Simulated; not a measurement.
## MoTe₂: single-point calculation

System: MoTe₂ (3 atoms in the cell).
Method: DFT LDA+D3(BJ), scalar-relativistic, plane waves, PAW, no spin polarisation.

The structure derives from a Materials Project entry. Figures and captions count atoms from 1; the log counts them from 0 in places.

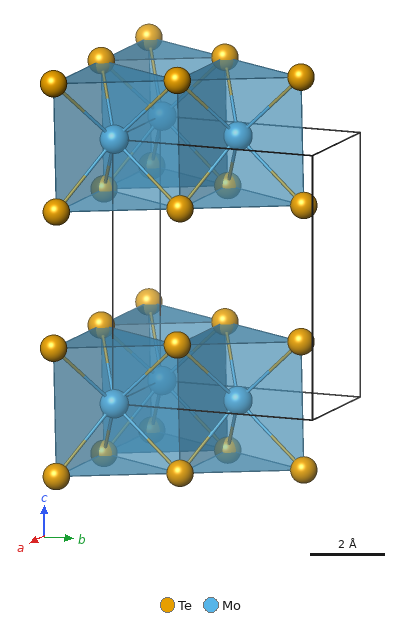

Figure 1. The input geometry (polyhedral view of the cell 2 times as large as that of the calculation, set on its symmetry axes, seen slightly off an axis; polyhedra are completed across the faces of the cell).

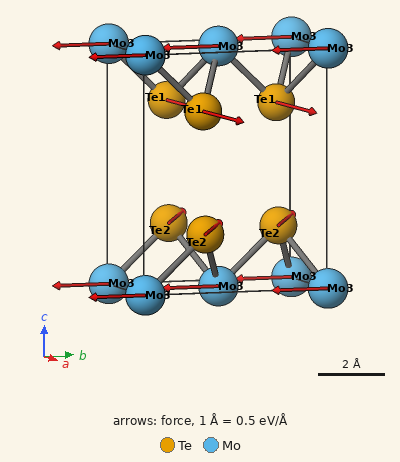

Figure 2. Forces on the atoms as red arrows (ball-and-stick view of the cell 2 times as large as that of the calculation, set on its symmetry axes, seen slightly off an axis; atoms are numbered from 1 in the order of the input). The largest act on Mo3 (0.92 eV/Å); Te1, Te2 (0.76 eV/Å). The geometry is not a stationary point of this energy.

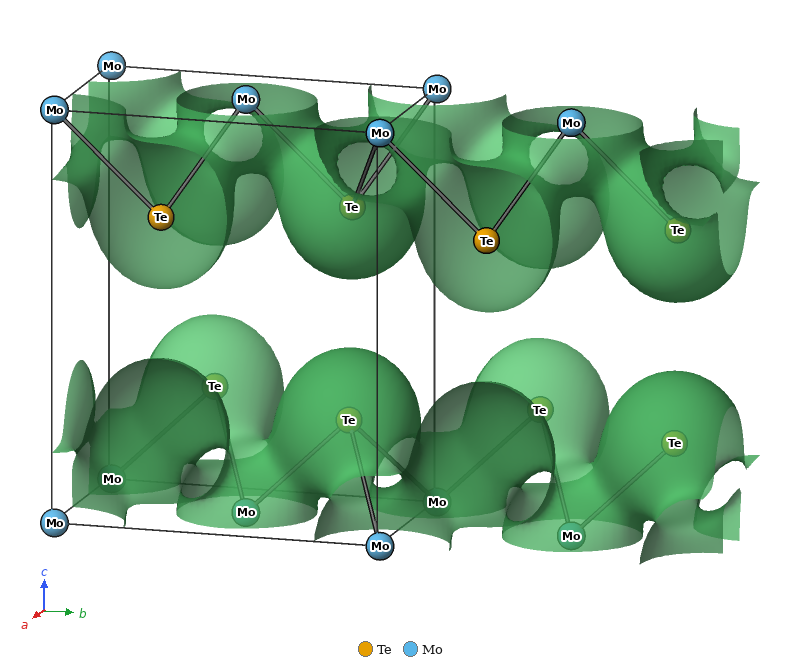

Figure 3. Isosurface of the valence electron density at 0.3 e/Å³ (green), seen slightly off an axis. Sticks mark near contacts. The outline is the cell set on symmetry axes. At this value the density is joined into sheets; it holds about 85 % of the electrons treated as valence (semicore included). On the grid the lowest density along these lines, outside the cores, is 0.52 e/Å³ (Te–Mo, 2.63 Å) and 0.41 e/Å³ (Te–Mo, 2.76 Å). The fields are those of the smooth PAW valence density.

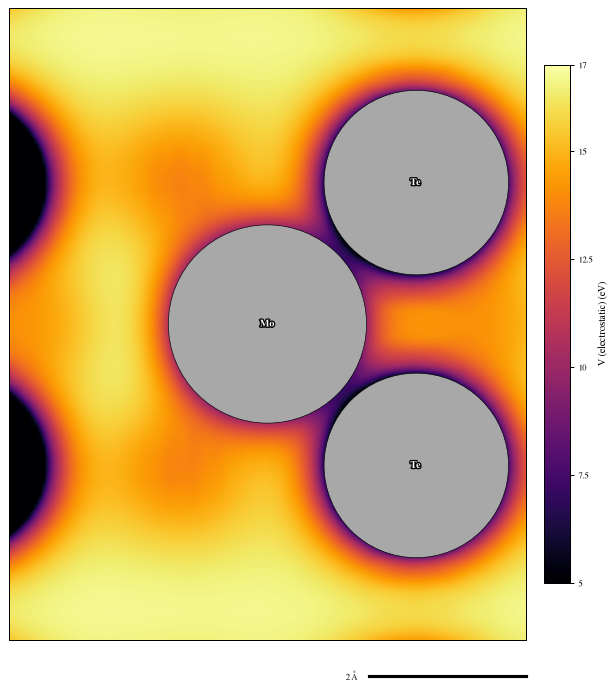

Figure 4. Electrostatic potential energy of an electron on the (100) plane of the conventional cell. Grey discs, where drawn, cover atomic cores. The section cuts through Te and Mo sites. Outside the cores the potential energy rises away from the atoms and is highest about 2.6 Å from the nearest atoms; outside the discs it spans about 11 eV, and its zero is arbitrary.

The input and output of the run follow.

**Input**
```yaml
crystal:
  lattice:
    - [3.4095693229, 0.0, 0.0]
    - [-1.7047846614, 2.9527736496, 0.0]
    - [0.0, 0.0, 7.3772809327]
  atoms:
    - { symbol: Te, position: [0.3011725761, 0.6605929779, 0.7549996162] }
    - { symbol: Te, position: [0.3594204019, 0.6605929779, 0.2450003838] }
    - { symbol: Mo, position: [0.0080771515, 0.0161543029, 0.0] }
basis:
  ecutwfc: 420
kpoints:
  mp_grid: { grid: [9, 9, 4] }
hamiltonian:
  xc: lda
  pseudopotentials: { kind: paw }
  dispersion: d3bj
scf:
  occupations: { method: gaussian, width: 0.05 }
output:
  forces: true
  stress: true
  eigenvalues: true
  write_density: true
  write_potential: true
  elf: true
  volumetric_format: npy
```

Command:
```bash
dft run input.yaml --threads 1 --pin off --max-ram 2048MiB --backend cpu --events-out ev --progress --plain --runs-dir out
```

**The program's output**
```
Warning: the engine holds no damping parameters fitted to this dispersion correction and functional, so the run takes those fitted to pbe (hamiltonian.dispersion, under Limitations)
Engine: dft, aarch64-unknown-linux-gnu
Pseudopotentials: kind: paw
Pseudopotential: Te, paw, valence charge 16, recommended cutoff 420 eV (normal), Te.paw
Pseudopotential: Mo, paw, valence charge 14, recommended cutoff 420 eV (normal), Mo.paw
Functional definition: SPW92
  exchange = slater_x
  correlation = pw_c
Crystal: 3 atoms, lattice volume = 74.272 Å³
Basis set: ecut = 420 eV, 1453 PW (Γ)
Bands: 28, of which v1, the nominal top of the filled ones, is band 23 counted from 1 (22 counted from 0)
Symmetry: 2 space group operations
Space group: C2 (ITA 5), of the structure as read, at distance tolerance 4.2e-5 Å
k-points: 95 of 324 (time reversal used)
Non-local potential: Te, projectors of the file, l = 0: 2, l = 1: 2, l = 2: 2, l = 3: 2
Non-local potential: Mo, projectors of the file, l = 0: 3, l = 1: 2, l = 2: 2, l = 3: 1
PAW form: soft (Blöchl's): semilocal exchange-correlation on the pseudo side does not see the compensation charge
PAW frozen core: Te, regenerated for the run's functional, and the local potential with it (the file was generated under x = pbe(κ = 0.804, μ = 0.2195149727645171), c = pbe(β = 0.06672455060314922))
PAW frozen core: Mo, regenerated for the run's functional, and the local potential with it (the file was generated under x = pbe(κ = 0.804, μ = 0.2195149727645171), c = pbe(β = 0.06672455060314922))
PAW one-centre angular grid: Te, 590 points (default); XC on 64 Gauss nodes
PAW one-centre angular grid: Mo, 590 points (default); XC on 64 Gauss nodes
Initial density: superposition of atomic densities (neutral atoms: chi_scale 0, normalization atom), corrected by the library's trained network
Initial wavefunctions: pseudopotential atomic-orbital guess
Functional: x = slater, c = lda
SCF iter   1: F=—  HF=-18499.502513 eV  |F-HF|=—  |Δ(HF+E_count)|=         —  Δρ=7.79e-3  dr2=3.22e-2  ethr=1.77e-3  ⟨swp⟩=6.4  Hψ=11637  notcnv=0
preconditioner: auto → Resta (q_TF=auto, 2.519 Å⁻¹)  ε∞=6.6  [insulator: Δε(μ)=0.881 eV  Ē_g=7.759 eV  σ=0.050 eV  W_gap=1.00  n_scr=22 (ndim 8)  ℏωp=18.3 eV  f_vac=0.073  D(μ)=0.00/eV (n_scr^D=0)  ε∞_Penn≈6.6]
SCF iter   2: F=—  HF=-18499.496623 eV  |F-HF|=—  |Δ(HF+E_count)|=   5.89e-3  Δρ=4.09e-3  dr2=1.18e-2  ethr=7.00e-5  ⟨swp⟩=1.8  Hψ=3809  notcnv=0  defer=18
SCF iter   3: F=—  HF=-18499.494630 eV  |F-HF|=—  |Δ(HF+E_count)|=   1.99e-3  Δρ=1.72e-3  dr2=5.61e-3  ethr=2.56e-5  ⟨swp⟩=2.0  Hψ=3615  notcnv=0  defer=18
SCF iter   4: F=—  HF=-18499.493932 eV  |F-HF|=—  |Δ(HF+E_count)|=   6.98e-4  Δρ=3.84e-4  dr2=2.72e-4  ethr=1.22e-5  ⟨swp⟩=2.0  Hψ=2818  notcnv=0  defer=18
SCF iter   5: F=—  HF=-18499.493882 eV  |F-HF|=—  |Δ(HF+E_count)|=   4.96e-5  Δρ=1.26e-4  dr2=2.93e-5  ethr=5.92e-7  ⟨swp⟩=2.0  Hψ=3074  notcnv=0  defer=18
SCF iter   6: F=—  HF=-18499.493884 eV  |F-HF|=—  |Δ(HF+E_count)|=   1.79e-6  Δρ=3.53e-5  dr2=1.28e-6  ethr=6.36e-8  ⟨swp⟩=2.0  Hψ=3308  notcnv=0  defer=27
SCF iter   7: F=-18499.493885 eV  HF=-18499.493885 eV  |F-HF|=1.48e-8  |Δ(HF+E_count)|=   5.69e-7  Δρ=6.37e-6  dr2=4.32e-8  ethr=2.17e-10  ⟨swp⟩=12.9  Hψ=19486  notcnv=0
SCF 1 converged in 7 iterations: F = -18499.493885 eV  dr2 = 4.32e-8
  greatest PAW one-centre occupation: 0.999 electrons in one spin orbital (limit 2), on the Te atom at site 1 (counted from 0), in its partial waves of l = 2
SCF converged after 7 iterations
Free energy (F): -18499.493885 eV
Harris-Foulkes:  -18499.493885 eV  (|F-HF|=1.48e-8)
Internal energy: -18499.493885 eV  (E = F + TS)
E sigma→0 (E₀):  -18499.493885 eV
Fermi energy:    12.662081 eV
--- Per-component energies (eV) ---
  E_band       = -577.235781
  E_kinetic    = 812.076200
  E_local      = -4139.001663  (includes V_loc(G=0)·N_el)
  E_nonlocal   = -459.805390
  E_hartree    = 2282.942406
  E_xc         = -433.027859
  E_vxc        = -442.184832  (∫ρ·V_xc dr)
  E_paw        = -12110.799209  (= ΣΔE_a)
  E_vpaw       = -914.203106  (= ΣTr[D̂ρ^β])
  E_aug_tail   = -0.000343  (compensation charges beyond the density's cutoff)
  E_ewald      = -4452.082630
  E_disp       = -1.625534  (pairwise vdW)
  E_core_change = 1.830139  (= ΣΔE_core)
  E_smearing   = -0.000000  (= −TS)
  E_closure    = 0.000000  (closes the sum)
  Σ components = -18499.493885   (vs F -18499.493885, Δ=0.00e0)
--- Forces (eV/Å), atoms counted from 1 ---
  atom   1  Te     0.59306107     0.46222569    -0.12565105
  atom   2  Te    -0.59306107     0.46222569     0.12565105
  atom   3  Mo    -0.00000000    -0.92445399    -0.00000000
  max |Σ_I F_I| component: 2.61e-6 eV/Å
--- Stress (GPa, compression-positive) ---
       -0.913390       0.000000      -5.021516
        0.000000       1.303601       0.000000
       -5.021517       0.000000       0.864689
  P = ⅓ Tr σ = 0.4183 GPa (4.183 kbar)
--- Band table (eV; the first three rows and the last of 95) ---
  k-point 0: bands = ["-48.2303", "-24.2746", "-24.2736", "-24.2596", "-24.2588", "-24.2082", "-24.1971", "-24.1899", "-24.1874", "-24.1819", "-24.1705", "-22.5344", "-22.2756", "-22.2615", "-1.0743", "0.1198", "6.3308", "10.4837", "10.6187", "10.9363", "11.1679", "11.3665", "11.6245", "15.5113", "15.8193", "15.8940", "16.1120", "17.8699"]
  k-point 1: bands = ["-48.2303", "-24.2746", "-24.2736", "-24.2596", "-24.2589", "-24.2079", "-24.1969", "-24.1902", "-24.1874", "-24.1807", "-24.1720", "-22.5344", "-22.2756", "-22.2615", "-0.9965", "-0.0131", "6.7038", "9.8676", "10.5568", "10.6288", "11.2398", "11.5432", "11.8380", "15.4243", "15.7855", "15.9798", "16.1698", "18.5360"]
  k-point 2: bands = ["-48.2303", "-24.2745", "-24.2735", "-24.2596", "-24.2589", "-24.2076", "-24.1968", "-24.1903", "-24.1876", "-24.1785", "-24.1743", "-22.5344", "-22.2756", "-22.2615", "-0.8947", "-0.1676", "7.2477", "9.0400", "10.5534", "10.6344", "11.2331", "11.5459", "11.9883", "15.3568", "15.7773", "16.0124", "16.2370", "19.0669"]
  k-point 94: bands = ["-48.2170", "-24.2844", "-24.2587", "-24.2497", "-24.2399", "-24.2213", "-24.2064", "-24.1992", "-24.1946", "-24.1717", "-24.1568", "-22.4484", "-22.4109", "-22.3339", "0.9466", "1.3700", "7.4346", "7.9879", "8.6294", "9.3475", "9.7605", "10.8624", "11.8422", "13.3095", "14.2575", "14.4987", "15.8729", "18.1009"]
```

**Results in brief**

| quantity | value |
| --- | --- |
| outcome | converged |
| space group (tolerance 0.01 Å) | C2 (5) |
| electrons treated | 46 |
| free energy | −18499.4939 eV |
| Fermi energy | 12.662 eV |
| gap on the k-point mesh | 0.85 eV |
| pressure | 0.42 GPa |
| largest force (length of the vector) | 0.924 eV/Å |
| hardware | 1 thread of Arm Neoverse N1, 98 GiB of memory available, shared host |
| wall time | 47 s |
| peak memory | 0.4 GiB |

**Notes**

Notes on the run: the dispersion correction has no parameters fitted for this combination and takes those fitted for PBE.
